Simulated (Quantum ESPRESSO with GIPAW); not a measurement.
## Solid-state NMR of WO3 by GIPAW

Wanted: NMR shieldings for each site of WO3.

Method: DFT, PBEsol, plane-wave PAW (pslibrary 1.0.0 recipes), scalar-relativistic, GIPAW; a patched development version of the program, in Quantum ESPRESSO with GIPAW 8.0dev (patched build).

## (1) The starting structure

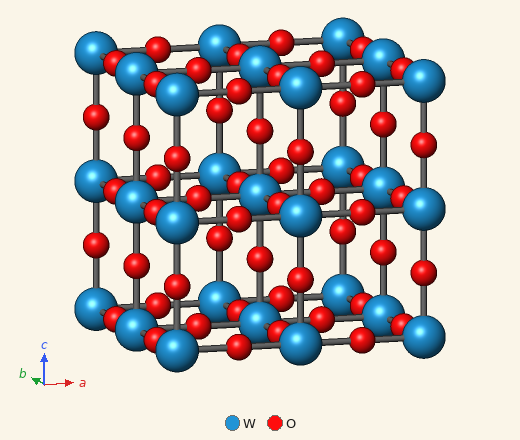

The cell as given, slightly off an axis (tungsten blue, oxygen red). 2×2×2 cells are drawn. Some periodic images of atoms are drawn too.

As a file:

```cif
data_structure
_symmetry_space_group_name_H-M 'P 1'
_symmetry_Int_Tables_number 1
_cell_length_a 3.8062
_cell_length_b 3.8062
_cell_length_c 3.8062
_cell_angle_alpha 90.000
_cell_angle_beta 90.000
_cell_angle_gamma 90.000
_cell_volume 55.14
loop_
_atom_site_label
_atom_site_type_symbol
_atom_site_fract_x
_atom_site_fract_y
_atom_site_fract_z
_atom_site_occupancy
W1 W 0.00000 0.00000 0.00000 1
O2 O 0.50000 0.00000 0.00000 1
O3 O 0.00000 0.50000 0.00000 1
O4 O 0.00000 0.00000 0.50000 1
```

The cell is a computed entry of the Materials Project; it need not be the form that is stable at ambient conditions.

## (2) The SCF step

GIPAW is a response on top of the ground state, so the wavefunctions come first. Their errors pass straight into the induced current, hence the tight threshold. No empty states are asked for: the response is solved without them. The mesh has a spacing of 0.14 Å⁻¹ at most. The PAW files were made with ld1.x from the pslibrary 1.0.0 recipes, with GIPAW reconstruction switched on.

scf.in reads:

```
&control
  calculation = 'scf'
  prefix = 'x'
  outdir = './tmp/'
  pseudo_dir = './'
/
&system
  ibrav = 0
  nat = 4
  ntyp = 2
  ecutwfc = 60
  ecutrho = 480
  nbnd = 16
/
&electrons
  conv_thr = 1.0d-10
  mixing_beta = 0.7
  electron_maxstep = 100
/
ATOMIC_SPECIES
  W 183.840 W.pbesol-spn-kjpaw_psl.1.0.0-gipaw.UPF
  O 15.999 O.pbesol-n-kjpaw_psl.1.0.0-gipaw.UPF
CELL_PARAMETERS angstrom
  3.80620475 0.00000000 0.00000000
  0.00000000 3.80620475 0.00000000
  0.00000000 0.00000000 3.80620475
ATOMIC_POSITIONS crystal
  W 0.00000000 0.00000000 0.00000000
  O 0.50000000 0.00000000 0.00000000
  O 0.00000000 0.50000000 0.00000000
  O 0.00000000 0.00000000 0.50000000
K_POINTS automatic
  12 12 12 0 0 0
```

Launch:

```bash
mpirun -np 4 pw.x -nk 4 -in scf.in > scf.out
```

The log of the run:

```text
[...]
as large as its charge; the limit is 4.5
     Functions over the limit replaced by smooth ones with the moment of the charge, as mend_augmentation asks: 2
     This moves results (see INPUT_PW). Waves and levels in the save fit builds from 8.0dev_s219 on
     using ibrav=0 with symmetry is DISCOURAGED, use correct ibrav instead

     bravais-lattice index     =            0
     lattice parameter (alat)  =       7.1927  a.u.
     unit-cell volume          =     372.1115 (a.u.)^3
     number of atoms/cell      =            4
     number of atomic types    =            2
     number of electrons       =        32.00
     number of Kohn-Sham states=           16
     kinetic-energy cutoff     =      60.0000  Ry
     charge density cutoff     =     480.0000  Ry
     scf convergence threshold =      1.0E-10
     mixing beta               =       0.7000
     number of iterations used =            8  plain     mixing
     Exchange-correlation= SLA-PW-PSX-PSC
                           (   1   4  10   8   0   0   0)
[...]
W                14.00   183.84000     W ( 1.00)
     O                 6.00    15.99900     O ( 1.00)

     48 Sym. Ops., with inversion, found
[...]
number of k points=    84
[...]
Dense  grid:    66299 G-vectors     FFT dimensions: (  54,  54,  54)

     Smooth grid:    23439 G-vectors     FFT dimensions: (  36,  36,  36)

     Initial potential from superposition of free atoms

     starting charge      31.9995, renormalised to      32.0000
     Starting wfcs are   25 randomized atomic wfcs

     Self-consistent Calculation

     iteration #  1     ecut=    60.00 Ry     beta= 0.70
     Davidson diagonalization with overlap
     ethr =  1.00E-02,  avg # of iterations =  1.5

     total energy              =    -873.38867926 Ry
     estimated scf accuracy    <       1.85010557 Ry

     iteration #  2     ecut=    60.00 Ry     beta= 0.70
     Davidson diagonalization with overlap
     ethr =  5.78E-03,  avg # of iterations =  9.4

     total energy              =    -873.88746302 Ry
     estimated scf accuracy    <       4.33325346 Ry

     iteration #  3     ecut=    60.00 Ry     beta= 0.70
     Davidson diagonalization with overlap
     ethr =  5.78E-03,  avg # of iterations =  2.4

     total energy              =    -873.11925044 Ry
     estimated scf accuracy    <       1.46817135 Ry

[...]
c_bands:  1 eigenvalues not converged
     c_bands:  3 eigenvalues not converged
     c_bands:  3 eigenvalues not converged
[...]
c_bands: 7 eigenvalues not converged on the other pools
[...]
c_bands: 2 eigenvalues not converged on the other pools
[...]
c_bands: 4 eigenvalues not converged on the other pools
[...]
c_bands: 12 eigenvalues not converged on the other pools
[...]
c_bands:  1 eigenvalues not converged
     c_bands:  5 eigenvalues not converged
     c_bands: 37 eigenvalues not converged on the other pools
[...]
total energy              =    -874.52172017 Ry
[...]
iteration # 76     ecut=    60.00 Ry     beta= 0.70
     Davidson diagonalization with overlap
     ethr =  4.08E-13,  avg # of iterations =  2.0

     total energy              =    -874.52172017 Ry
     estimated scf accuracy    <          3.0E-10 Ry

     iteration # 77     ecut=    60.00 Ry     beta= 0.70
     Davidson diagonalization with overlap
     ethr =  4.08E-13,  avg # of iterations =  6.7

     The search for the lowest empty level did not converge at 83 k points, so a gap is not shown: raise nbnd to see it

     End of self-consistent calculation
     [one-electron energies left out]

!    total energy              =    -874.52172017 Ry
     total all-electron energy =    -32726.730741 Ry
     estimated scf accuracy    <          9.3E-13 Ry

     The total energy is the sum of the following terms:
     one-electron contribution =    -118.35540988 Ry
     hartree contribution      =      73.49191900 Ry
     xc contribution           =     -61.65200450 Ry
     ewald contribution        =    -144.13435746 Ry
     one-center paw contrib.   =    -623.87186733 Ry

     convergence has been achieved in  77 iterations
[...]
JOB DONE.
```

The job ended after 3.5 min (4 MPI ranks of Arm Neoverse V1, shared host; peak memory 0.64 GiB; 14 min of CPU time).

It converged in 77 cycles to an estimated accuracy of 9e-13 Ry, on 84 irreducible k-points.

## (3) GIPAW: job nmr

A uniform field breaks periodicity, so gipaw.x applies it as a wave of small q and takes the limit. It solves for the first-order states, builds the induced current and gets the field at each nucleus by Biot–Savart; the PAW spheres add what the smooth waves miss near the nuclei. pawproj makes the reconstruction use the PAW data sets' own projectors.

nmr.in reads:

```
&inputgipaw
  job = 'nmr'
  prefix = 'x'
  tmp_dir = './tmp/'
  restart_mode = 'from_scratch'
  verbosity = 'low'
  q_gipaw = 0.01
  spline_ps = .true.
  conv_threshold = 1.0d-11
  use_nmr_macroscopic_shape = .false.
  pawproj(1) = .true.
  pawproj(2) = .true.
/
```

Launch:

```bash
mpirun -np 4 gipaw.x -in nmr.in > nmr.out
```

The log of the run:

```text
[banner, memory and clock lines left out]
[a note of our patched build left out]

     Parallelizing q-star over 1 images

     IMPORTANT: XC functional enforced from input :
     Exchange-correlation= PBESOL
                           (   1   4  10   8   0   0   0)
     Any further DFT definition will be discarded
     Please, verify this is what you really want

     In W.pbesol-spn-kjpaw_psl.1.0.0-gipaw.UPF the largest augmentation function (projectors 4 and 5, L = 1) is 9.4 times
     as large as its charge; the limit is 4.5
     Functions over the limit replaced by smooth ones with the moment of the charge, as in the saved run: 2

[...]
alpha_pv=    149.6902 eV

     spline_ps is .false., expect some extrapolation errors

     q-space interpolation up to    72.00 Rydberg

     GIPAW job: nmr
     NMR macroscopic correction: no
[...]
Computing the magnetic susceptibility     isolve=0    ethr=  0.1000E-10
     Starting from scratch
     k-point #    1 of    84      pool #  1    cpu time:       1.1
[...]
End of magnetic susceptibility calculation

     f-sum rule (1st term):
           -33.3640          0.0000          0.0000
             0.0000        -33.3640          0.0000
             0.0000          0.0000        -33.3640

     f-sum rule (2nd term):
            -0.8145          0.0000          0.0000
             0.0000         -0.8145          0.0000
             0.0000          0.0000         -0.8145

     f-sum rule (should be   -34.1741):
           -34.1785          0.0000          0.0000
             0.0000        -34.1785          0.0000
             0.0000          0.0000        -34.1785

[... susceptibilities left out ...]
     Contributions to the NMR chemical shifts: -------------------------------

     Macroscopic shape contribution in ppm:                    0.00
             0.0000          0.0000          0.0000
             0.0000          0.0000          0.0000
             0.0000          0.0000          0.0000

     Core contribution in ppm:

     Atom  1  W   pos: (  0.000000  0.000000  0.000000)  core sigma:        9356.58
     Atom  2  O   pos: (  0.500000  0.000000  0.000000)  core sigma:         270.50
     Atom  3  O   pos: (  0.000000  0.500000  0.000000)  core sigma:         270.50
     Atom  4  O   pos: (  0.000000  0.000000  0.500000)  core sigma:         270.50

     Bare contribution in ppm:

     Atom  1  W   pos: (  0.000000  0.000000  0.000000)  bare sigma:         -45.88
[...]
Atom  2  O   pos: (  0.500000  0.000000  0.000000)  bare sigma:        -109.05
[...]
Atom  3  O   pos: (  0.000000  0.500000  0.000000)  bare sigma:        -109.05
[...]
Atom  4  O   pos: (  0.000000  0.000000  0.500000)  bare sigma:        -109.05
[...]
Diamagnetic contribution in ppm:

     Atom  1  W   pos: (  0.000000  0.000000  0.000000)  dia sigma:         -73.50
[...]
Atom  2  O   pos: (  0.500000  0.000000  0.000000)  dia sigma:          17.60
[...]
Atom  3  O   pos: (  0.000000  0.500000  0.000000)  dia sigma:          17.60
[...]
Atom  4  O   pos: (  0.000000  0.000000  0.500000)  dia sigma:          17.60
[...]
Paramagnetic contribution in ppm:

     Atom  1  W   pos: (  0.000000  0.000000  0.000000)  para sigma:      -12427.37
[...]
Atom  2  O   pos: (  0.500000  0.000000  0.000000)  para sigma:        -315.48
[...]
Atom  3  O   pos: (  0.000000  0.500000  0.000000)  para sigma:        -315.48
[...]
Atom  4  O   pos: (  0.000000  0.000000  0.500000)  para sigma:        -315.48
[...]
Paramagnetic US occ-occ contribution in ppm:

     Atom  1  W   pos: (  0.000000  0.000000  0.000000)  para_oo sigma:         -59.75
[...]
Atom  2  O   pos: (  0.500000  0.000000  0.000000)  para_oo sigma:           3.32
[...]
Atom  3  O   pos: (  0.000000  0.500000  0.000000)  para_oo sigma:           3.32
[...]
Atom  4  O   pos: (  0.000000  0.000000  0.500000)  para_oo sigma:           3.32
[...]
Paramagnetic US L_R Q_R contribution in ppm:

     Atom  1  W   pos: (  0.000000  0.000000  0.000000)  para_lq sigma:        4319.35
[...]
Atom  2  O   pos: (  0.500000  0.000000  0.000000)  para_lq sigma:        -224.85
[...]
Atom  3  O   pos: (  0.000000  0.500000  0.000000)  para_lq sigma:        -224.85
[...]
Atom  4  O   pos: (  0.000000  0.000000  0.500000)  para_lq sigma:        -224.85
[...]
Total NMR chemical shifts in ppm: ---------------------------------------
     (adopting the Simpson convention for anisotropy and asymmetry)-----------

     Atom  1  W   pos: (  0.000000  0.000000  0.000000)  Total sigma:        1069.44
          1069.4428          0.0000          0.0000
            -0.0000       1069.4428          0.0000
             0.0000         -0.0000       1069.4428

     W       1    anisotropy:     -0.00    eta:    0.0000
[...]
Atom  2  O   pos: (  0.500000  0.000000  0.000000)  Total sigma:        -357.95
           -89.3231          0.0000         -0.0000
            -0.0000       -492.2658          0.0000
            -0.0000         -0.0000       -492.2658

     O       2    anisotropy:    402.94    eta:    0.0000
[...]
Atom  3  O   pos: (  0.000000  0.500000  0.000000)  Total sigma:        -357.95
[... its tensor is left out ...]
     Atom  4  O   pos: (  0.000000  0.000000  0.500000)  Total sigma:        -357.95
[... its tensor is left out ...]
```

Wall time 11 min (4 MPI ranks); peak memory 0.38 GiB; 44 min of CPU time.

The f-sum rule is met to 0.0044 of 34.2 (0.01 %). Converged shieldings require that this miss be small, but a small miss does not prove them. This build smooths some augmentation functions of the files as it reads them, which, it says, moves results; by how much was not measured here.

From the symmetric part of each tensor, with principal values σ11 ≤ σ22 ≤ σ33: σ_iso is their mean, the span is σ33 − σ11 and the skew 3(σ_iso − σ22)/span. (gipaw.x prints an anisotropy in another convention.)

| site | atom no. | atoms in cell | σ_iso (ppm) | span (ppm) | skew |
| --- | --- | --- | --- | --- | --- |
| W | 1 | 1 | 1069 | 0 | - |
| O | 2 | 3 | -358.0 | 402.9 | 1.00 |

The macroscopic shape term is switched off. For a spherical sample the valence susceptibility of this run would add about -2 ppm to every site, a rough estimate, since the susceptibility converges slowly and lacks part of the PAW terms. Differences within the crystal don't depend on it, but shieldings of different compounds can't be compared to better than a few ppm without it.

W sits on cubic site symmetry, where the tensor must be isotropic. An axis of order three or more runs through O, so two principal values coincide and the skew is ±1. In this run the largest span is that of O (site symmetry 4/mmm), with principal values -492.3, -492.3 and -89.3 ppm.

17O also has a quadrupolar coupling here. It is not given: on PAW files the efg job of this gipaw.x leaves out the augmentation charge of neighbouring atoms and can miss by tens of per cent.

## (4) Sites, surroundings and shifts

Covalently bonded atoms count as neighbours within 1.18 times the sum of their radii. Otherwise a cation's neighbours lie within 1.2 times its shortest bond (1.3 for large cations, each anion's radius taken off where they differ), and an anion's are the cations that count it.

| site | atom no. | atoms in cell | surroundings | bonds (Å) | σ_iso (ppm) |
| --- | --- | --- | --- | --- | --- |
| W | 1 | 1 | WO6 | 1.903 | 1069 |
| O | 2 | 3 | bound to W2 | 1.903 | -358.0 |

## (5) Results

| Item | Value |
| --- | --- |
| 17O shielding without shape term | -358.0 ppm |
| 183W shielding without shape term | 1069 ppm |

17O has one site (bound to W2), with isotropic shielding -358.0 ppm (shape term left out). A shift needs a reference, δ = σ_ref − σ, fixed on measured compounds; for 17O of this kind at this level too few were at hand, or they scattered too widely about a line, so none is given. No sound run at another cutoff or mesh is at hand, so convergence rests on the f-sum rule and on experience with these files. Spin-orbit coupling is missing, which matters for W and for the light atoms bound to such centres. The scalar-relativistic files are used with non-relativistic response operators, which weighs most on the heavy atoms' own shieldings. This build of gipaw.x prints that it is not audited and that its numbers are no references by themselves. It also reports spline_ps as false although the input sets it; why was not traced. pw.x warned of eigenvalues not converged in some cycles of 4 ground-state runs, which then met the threshold.

[Banner, clock, file and message-heading lines were taken out of the pw.x and gipaw.x logs.]

[Logs are printed without paths, hosts, clocks, repeated set-up lines and the standing remarks that a program may print on its own settings, such as how far it seeks lower states.]

[Hosts, paths, dates, database ids (printed as entryN), source tags and the programs' standing remarks are cut or masked in the printed files.]

[Where no reference line passes its bar on scatter, no shift is given, so a measured shift of this compound may stand uncompared.]
